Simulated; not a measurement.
# Run report: Zr4S8F, single-point calculation

System: Zr4S8F (defect cell, 13 atoms in the cell).
Method: DFT PBE+D3(BJ), scalar-relativistic, plane waves, PAW, PAW set soft_1, no spin polarisation.

The structure derives from an entry of the Crystallography Open Database. Figures and captions count atoms from 1; the log counts them from 0 in places.

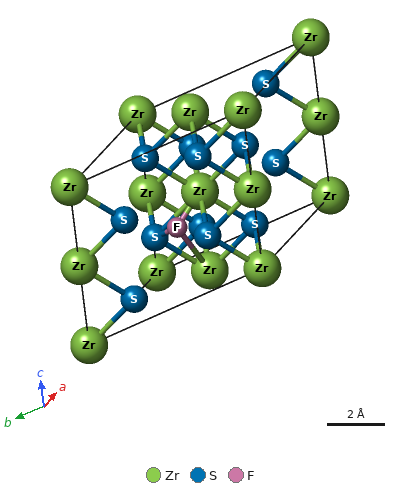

*The input geometry (ball-and-stick view of the cell of the calculation, seen at an oblique angle).*

**Summary**

| quantity | value |
| --- | --- |
| outcome | converged |
| electrons treated | 103 |
| free energy | −24771.0306 eV |
| Fermi energy | 9.059 eV |
| gap on the k-point mesh | none (metallic) |
| pressure | 17.19 GPa |
| largest force (length of the vector) | 31.044 eV/Å |
| hardware | 4 threads of Arm Neoverse N1, 98 GiB of memory available, shared host |
| wall time | 46 s (CPU time 3 min) |
| peak memory | 0.9 GiB |

**Remarks**

The cell holds an odd number of electrons but the run has no spin polarisation, so it comes out as a metal.

**Input**
```yaml
crystal:
  lattice:
    - [1.8178853625, 3.1486698101, -5.7218810566]
    - [1.8178853625, 3.1486698101, 5.7218810566]
    - [3.6357707249, -6.2973396202, 0.0]
  atoms:
    - { symbol: Zr, position: [1.0, 0.0, 0.0] }
    - { symbol: Zr, position: [1.0, 0.0, 0.5] }
    - { symbol: Zr, position: [0.5, 0.5, 0.0] }
    - { symbol: Zr, position: [0.5, 0.5, 0.5] }
    - { symbol: S, position: [0.0390506309, 0.2942827024, 0.3333333333] }
    - { symbol: S, position: [0.0390506309, 0.2942827024, 0.8333333333] }
    - { symbol: S, position: [0.5390506309, 0.7942827024, 0.3333333333] }
    - { symbol: S, position: [0.5390506309, 0.7942827024, 0.8333333333] }
    - { symbol: S, position: [0.9609493691, 0.7057172976, 0.6666666667] }
    - { symbol: S, position: [0.9609493691, 0.7057172976, 0.1666666667] }
    - { symbol: S, position: [0.4609493691, 0.2057172976, 0.6666666667] }
    - { symbol: S, position: [0.4609493691, 0.2057172976, 0.1666666667] }
    - { symbol: F, position: [0.3883780762, 0.602860832, 0.3728097271] }
basis:
  ecutwfc: 420
kpoints:
  mp_grid: { grid: [4, 4, 4] }
hamiltonian:
  xc: pbe
  pseudopotentials: { kind: paw, paw: { folder: soft_1 } }
  dispersion: d3bj
scf:
  occupations: { method: gaussian, width: 0.05 }
output:
  forces: true
  stress: true
  eigenvalues: true
  write_density: true
  write_potential: true
  elf: true
  volumetric_format: npy
```

Launched with:
```bash
dft run input.yaml --threads 4 --pin off --max-ram 8192MiB --backend cpu --events-out ev --progress --plain --runs-dir out
```

**Output**
```
Engine: dft, aarch64-unknown-linux-gnu
Pseudopotentials: kind: paw
Pseudopotential: Zr, paw, valence charge 12, recommended cutoff 420 eV (normal), [file]
Pseudopotential: S, paw, valence charge 6, recommended cutoff 420 eV (normal), [file]
Pseudopotential: F, paw, valence charge 7, recommended cutoff 420 eV (normal), [file]
Functional definition: PBE
  parameter kappa = 0.804
  parameter beta = 0.06672455060314922
  exchange = pbe_x(kappa = kappa, mu = beta*pi^2/3)
  correlation = pbe_c(beta = beta)
Crystal: 13 atoms, lattice volume = 262.013 Å³
Basis set: ecut = 420 eV, 5103 PW (Γ), exchange–correlation on 96×96×100 points (8 copies of the dense FFT grid, shifted against one another)
Bands: 65, of which v1, the nominal top of the filled ones, is band 52 counted from 1 (51 counted from 0)
Symmetry: 1 space group operations
Space group: P1 (ITA 1), of the structure as read, at distance tolerance 6.4e-5 Å
k-points: 36 of 64 (time reversal used)
Non-local potential: Zr, projectors of the file, l = 0: 3, l = 1: 2, l = 2: 2, l = 3: 1
Non-local potential: S, projectors of the file, l = 0: 2, l = 1: 2, l = 2: 1
Non-local potential: F, projectors of the file, l = 0: 2, l = 1: 2, l = 2: 1
PAW form: soft (Blöchl's): semilocal exchange-correlation on the pseudo side does not see the compensation charge
PAW one-centre angular grid: Zr, 590 points (default); XC on 64 Gauss nodes
PAW one-centre angular grid: S, 110 points (default); XC on 64 Gauss nodes
PAW one-centre angular grid: F, 110 points (default); XC on 64 Gauss nodes
Initial density: superposition of atomic densities (chi_scale 0.1, normalization cell, long waves kept (reshape's long-wave potential 0.10 eV rms))
Initial wavefunctions: pseudopotential atomic-orbital guess
Functional: x = pbe(κ = 0.804, μ = 0.2195149727645171), c = pbe(β = 0.06672455060314922)
SCF iter   1: F=—  HF=-24801.465671 eV  |F-HF|=—  |Δ(HF+E_count)|=         —  Δρ=1.87e-1  dr2=2.11e2  ethr=3.10e-3  ⟨swp⟩=8.0  Hψ=11757  notcnv=0
preconditioner: auto → Kerker (q_TF=auto, 2.335 Å⁻¹)  [metal: Δε(μ)=0.022 eV  Ē_g=7.558 eV  σ=0.050 eV  W_gap=0.24  n_scr=58 (ndim 8)  ℏωp=19.3 eV  f_vac=0.000  D(μ)=6.36/eV (n_scr^D=44)]
SCF iter   2: F=—  HF=-24783.245463 eV  |F-HF|=—  |Δ(HF+E_count)|=    1.82e1  Δρ=7.82e-2  dr2=5.65e1  ethr=3.10e-3  ⟨swp⟩=4.3  Hψ=6301  notcnv=0  defer=180
SCF iter   3: F=—  HF=-24774.737105 eV  |F-HF|=—  |Δ(HF+E_count)|=    8.51e0  Δρ=4.60e-2  dr2=1.49e1  ethr=3.10e-3  ⟨swp⟩=4.9  Hψ=6550  notcnv=0  defer=156
SCF iter   4: F=—  HF=-24771.611717 eV  |F-HF|=—  |Δ(HF+E_count)|=    3.13e0  Δρ=2.04e-2  dr2=2.40e0  ethr=3.10e-3  ⟨swp⟩=4.7  Hψ=5624  notcnv=0  defer=209
SCF iter   5: F=—  HF=-24771.039586 eV  |F-HF|=—  |Δ(HF+E_count)|=   5.72e-1  Δρ=6.02e-3  dr2=1.19e-1  ethr=2.33e-3  ⟨swp⟩=5.0  Hψ=5128  notcnv=0  defer=218
SCF iter   6: F=—  HF=-24771.029723 eV  |F-HF|=—  |Δ(HF+E_count)|=   9.86e-3  Δρ=1.59e-3  dr2=1.64e-2  ethr=1.16e-4  ⟨swp⟩=2.8  Hψ=4409  notcnv=0  defer=232
SCF iter   7: F=—  HF=-24771.030147 eV  |F-HF|=—  |Δ(HF+E_count)|=   4.24e-4  Δρ=5.11e-4  dr2=1.56e-3  ethr=1.60e-5  ⟨swp⟩=2.2  Hψ=3378  notcnv=0  defer=230
SCF iter   8: F=—  HF=-24771.030659 eV  |F-HF|=—  |Δ(HF+E_count)|=   5.13e-4  Δρ=1.72e-4  dr2=2.48e-4  ethr=1.51e-6  ⟨swp⟩=2.0  Hψ=3295  notcnv=0  defer=230
SCF iter   9: F=—  HF=-24771.030712 eV  |F-HF|=—  |Δ(HF+E_count)|=   5.27e-5  Δρ=6.00e-5  dr2=2.18e-5  ethr=2.41e-7  ⟨swp⟩=2.0  Hψ=3343  notcnv=0  defer=230
SCF iter  10: F=—  HF=-24771.030556 eV  |F-HF|=—  |Δ(HF+E_count)|=   1.56e-4  Δρ=1.94e-5  dr2=2.62e-6  ethr=2.12e-8  ⟨swp⟩=2.0  Hψ=3474  notcnv=0  defer=230
SCF iter  11: F=—  HF=-24771.030557 eV  |F-HF|=—  |Δ(HF+E_count)|=   1.13e-6  Δρ=7.22e-6  dr2=3.10e-7  ethr=2.55e-9  ⟨swp⟩=2.0  Hψ=3183  notcnv=0  defer=230
SCF iter  12: F=-24771.030557 eV  HF=-24771.030557 eV  |F-HF|=3.27e-10  |Δ(HF+E_count)|=   1.22e-7  Δρ=2.31e-6  dr2=3.16e-8  ethr=9.71e-11  ⟨swp⟩=22.7  Hψ=23368  notcnv=0
SCF 1 converged in 12 iterations: F = -24771.030557 eV  dr2 = 3.16e-8
  greatest PAW one-centre occupation: 0.999 electrons in one spin orbital (limit 2), on the Zr atom at site 3 (counted from 0), in its partial waves of l = 0
```

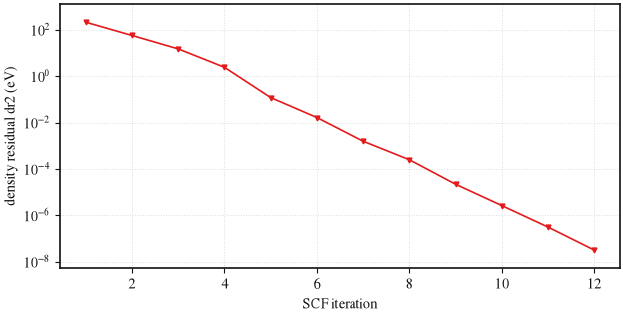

*Convergence of the self-consistent field: density residual dr2 against the SCF iteration.*

The residual falls at every step.

```
SCF converged after 12 iterations
Free energy (F): -24771.030557 eV
Harris-Foulkes:  -24771.030557 eV  (|F-HF|=3.27e-10)
Internal energy: -24771.019190 eV  (E = F + TS)
E sigma→0 (E₀):  -24771.024873 eV
Entropy (-TS):   -0.011368 eV (-0.874 meV/atom)
Fermi energy:    9.058502 eV
--- Per-component energies (eV) ---
  E_band       = -648.565766
  E_kinetic    = 2342.425721
  E_local      = -6002.156957  (includes V_loc(G=0)·N_el)
  E_nonlocal   = 664.092325
  E_hartree    = 2191.873762
  E_xc         = -1417.140712
  E_vxc        = -1504.808385  (∫ρ·V_xc dr)
  E_paw        = -16932.614184  (= ΣΔE_a)
  E_vpaw       = -531.867381  (= ΣTr[D̂ρ^β])
  E_aug_tail   = 0.000633  (compensation charges beyond the density's cutoff)
  E_ewald      = -5612.969469
  E_disp       = -4.530310  (pairwise vdW)
  E_smearing   = -0.011368  (= −TS)
  E_closure    = -0.000000  (closes the sum)
  Σ components = -24771.030557   (vs F -24771.030557, Δ=0.00e0)
--- Forces (eV/Å), atoms counted from 1 ---
  atom   1  Zr    -0.23301977    -0.11903444    -0.02479518
  atom   2  Zr     0.62714393     0.23611951    -0.55888294
  atom   3  Zr    -0.72123384     1.09292982    -0.67801977
  atom   4  Zr    10.11371738   -15.33516531   -25.02568154
  atom   5  S     -1.75521741    -2.51075587     0.22992697
  atom   6  S      0.19462028    -0.07934366     0.09513032
  atom   7  S      5.04951885    16.03195491     3.57597412
  atom   8  S      0.17742639    -0.04786628     0.13763693
  atom   9  S      0.12366151    -0.09731105    -0.12327539
  atom  10  S      0.03603016    -0.03193436    -0.11216942
  atom  11  S     -0.35354891    -0.46560488     0.02638413
  atom  12  S      0.00907862     0.11412603     0.00518842
  atom  13  F    -13.26809407     1.21182796    22.45281286
  max |Σ_I F_I| component: 2.30e-4 eV/Å
--- Stress (GPa, compression-positive) ---
        6.475961       1.311716      -6.440441
        1.311716      24.608304      13.314575
       -6.440441      13.314575      20.480463
  P = ⅓ Tr σ = 17.1882 GPa (171.882 kbar)
--- Band table (eV; the first three rows and the last of 36) ---
  k-point 0: bands = ["-41.5898", "-40.7499", "-40.6494", "-40.5986", "-27.1376", "-19.2018", "-19.1146", "-18.9098", "-18.8094", "-18.7898", "-18.7763", "-18.7229", "-18.6827", "-18.6655", "-18.6176", "-18.5859", "-18.2888", "-8.1390", "-4.8894", "-4.6511", "-4.1472", "-3.7965", "-3.5937", "-3.2194", "-3.1885", "-3.0735", "-2.7093", "-1.6083", "3.2952", "3.3896", "3.6999", "3.8943", "4.4829", "4.9246", "5.0564", "5.2898", "5.3784", "5.4601", "5.5112", "5.5920", "5.7231", "5.9130", "6.0323", "6.5286", "6.9255", "7.0928", "7.2084", "7.3349", "7.6874", "7.9021", "8.1599", "8.8415", "9.2290", "9.3549", "9.5007", "10.0537", "10.3159", "11.1197", "11.5108", "11.5678", "11.7322", "11.8611", "11.8939", "11.9800", "12.7968"]
  k-point 1: bands = ["-41.5898", "-40.7498", "-40.6492", "-40.5990", "-27.1374", "-19.1927", "-19.0941", "-18.8929", "-18.8226", "-18.7887", "-18.7768", "-18.7215", "-18.6913", "-18.6692", "-18.6319", "-18.6114", "-18.2764", "-8.1396", "-4.8757", "-4.5406", "-4.1307", "-3.7196", "-3.6380", "-3.3089", "-3.2143", "-3.1628", "-2.7306", "-1.6460", "3.5297", "3.6679", "4.0018", "4.1727", "4.4420", "4.7843", "4.9407", "5.1393", "5.3085", "5.4266", "5.5062", "5.6066", "5.7873", "6.0660", "6.3354", "6.4525", "6.6201", "6.6558", "6.9476", "7.0405", "7.1532", "7.4067", "8.0701", "9.2379", "9.3998", "9.4912", "9.7888", "10.2871", "10.5540", "10.9553", "11.2660", "11.3784", "11.5756", "11.6767", "11.7430", "11.9962", "12.6365"]
  k-point 2: bands = ["-41.5897", "-40.7497", "-40.6489", "-40.5994", "-27.1373", "-19.1830", "-19.0692", "-18.8893", "-18.8202", "-18.7854", "-18.7794", "-18.7196", "-18.6991", "-18.6781", "-18.6538", "-18.6317", "-18.2650", "-8.1401", "-4.8682", "-4.3789", "-4.0696", "-3.8500", "-3.5603", "-3.3657", "-3.2886", "-3.2414", "-2.7482", "-1.6830", "3.8349", "4.2143", "4.2371", "4.2822", "4.4701", "4.8071", "4.9271", "5.1687", "5.2223", "5.5557", "5.5929", "5.6363", "5.6993", "5.7419", "5.8409", "5.9897", "6.3113", "6.5846", "6.7889", "6.9676", "7.0838", "7.4455", "7.5397", "9.3290", "9.5181", "10.1792", "10.2707", "10.4052", "10.6556", "10.6983", "10.7945", "11.0744", "11.1907", "11.5163", "11.7062", "12.0878", "12.8463"]
  k-point 35: bands = ["-41.5897", "-40.7497", "-40.6489", "-40.5994", "-27.1373", "-19.1832", "-19.0692", "-18.8895", "-18.8201", "-18.7859", "-18.7793", "-18.7195", "-18.6992", "-18.6782", "-18.6537", "-18.6317", "-18.2643", "-8.1419", "-4.8447", "-4.3338", "-3.8534", "-3.7056", "-3.6517", "-3.5116", "-3.4036", "-3.4011", "-2.7263", "-1.7031", "4.0676", "4.1675", "4.3040", "4.5933", "4.6249", "4.7746", "4.8823", "5.0727", "5.1222", "5.3252", "5.4572", "5.5449", "5.7327", "5.8481", "5.9266", "6.0350", "6.3836", "6.5490", "6.7298", "6.9914", "7.0821", "7.1927", "7.2415", "9.2145", "9.4374", "10.1385", "10.4764", "10.6285", "10.7687", "10.9376", "10.9903", "11.2624", "11.4296", "11.6052", "11.7043", "12.0638", "12.5609"]
```

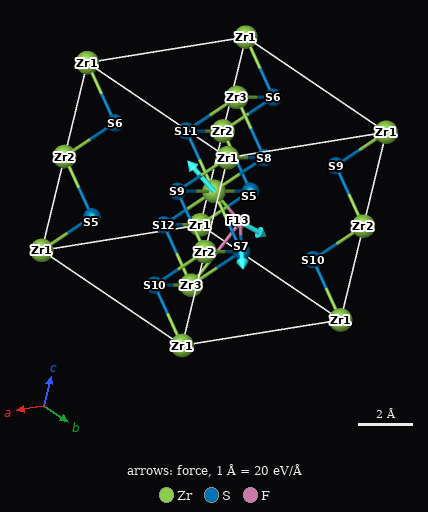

*Forces on the atoms as teal arrows (ball-and-stick view of the cell of the calculation, seen at an oblique angle; atoms are numbered from 1 in the order of the input); the smallest are left out.*

The largest act on Zr4 (31.04 eV/Å); F13 (26.11 eV/Å); S7 (17.18 eV/Å). The geometry is not a stationary point of this energy.

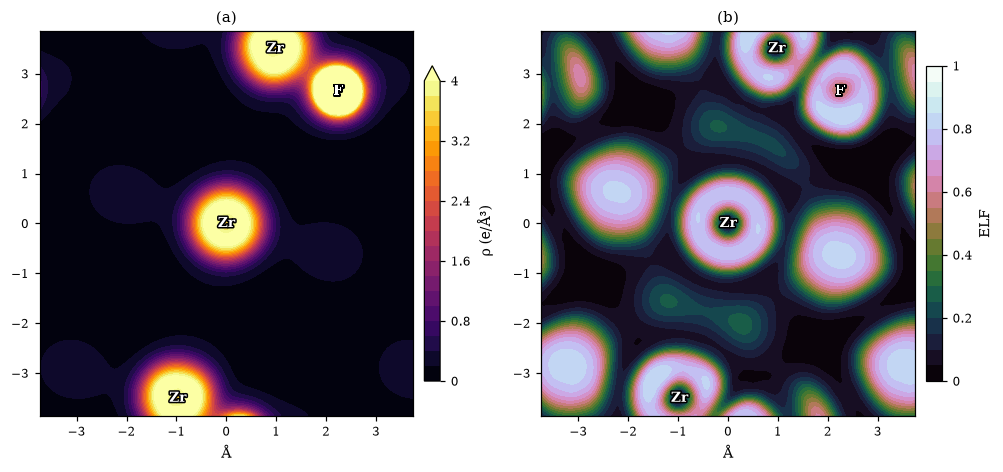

*(a) valence pseudo-density; (b) ELF on the (101̄) plane of the calculation cell.*

The section cuts through Zr and F sites. Zr–F (1.53 Å): ρ is about 2.4 e/Å³ halfway; the ELF peaks at about 0.75 in the valence shell of F, 0.4 Å from its nucleus, and drops to about 0.35 between the two atoms. Away from the nuclei the density in this plane falls to 0.03 e/Å³ at its lowest. The strong features right at Zr lie inside the PAW spheres (semicore, d or f shells) and say nothing about bonding. In a PAW calculation such maps are meaningful between the atoms, not at the nuclei.

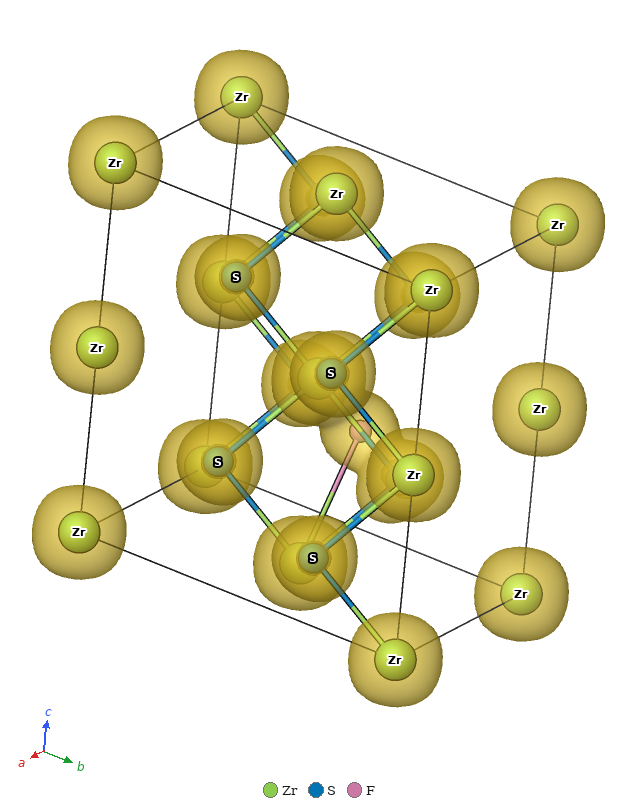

*Isosurface of the valence electron density at 0.8 e/Å³ (yellow), seen slightly off an axis. Sticks mark near contacts. The outline is the calculation cell.*

At this value the density breaks into separate islands; it holds about 55 % of the electrons treated as valence (semicore included). It is pinched off along the Zr–S (2.56 Å) contacts. On the grid the lowest density along these lines, outside the cores, is 1.7 e/Å³ (S–F, 1.43 Å), 2.4 e/Å³ (Zr–F, 1.53 Å) and 0.45 e/Å³ (Zr–S, 2.56 Å).
